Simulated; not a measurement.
# Electron–phonon coupling in LuAl₂

LuAl₂ (space group Fd3̄m, No. 227), with a = 7.673 Å. Computed with PBEsol: phonons by linear response on 3 × 3 × 3 wavevectors and couplings interpolated to a 12 × 12 × 12 mesh, at the computed lattice constants.

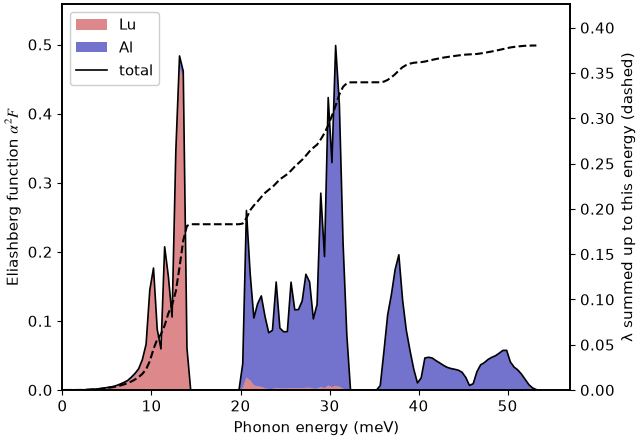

α²F counts the phonons at each energy, weighted by how strongly they scatter electrons at the Fermi level; λ is twice the integral of α²F(ω)/ω. The dashed line ends at λ = 0.38. Phonons under 20.7 meV supply half of it. Al accounts for 53 % of λ. The logarithmic mean of the phonon energies, weighted by the coupling, is 18.5 meV. With μ* = 0.1 for the Coulomb repulsion the Allen–Dynes formula turns these numbers into a superconducting transition near 0.7 K, an estimate that depends strongly on λ and μ*. Halving the mesh of the coupling within this run changes λ by 3 %, so it is settled no better than that.

The run says nothing on whether this crystal structure is the stable one.

Measured cost: 59 s on 1 × NVIDIA GB200 with 16 threads of Arm Neoverse V2, shared host (DFPT phonons and electron-phonon coupling, PBEsol, LuAl2, 6 atoms, k-mesh 9×9×9, cutoff 420 eV, q-mesh 3×3×3, dense mesh 12×12×12).
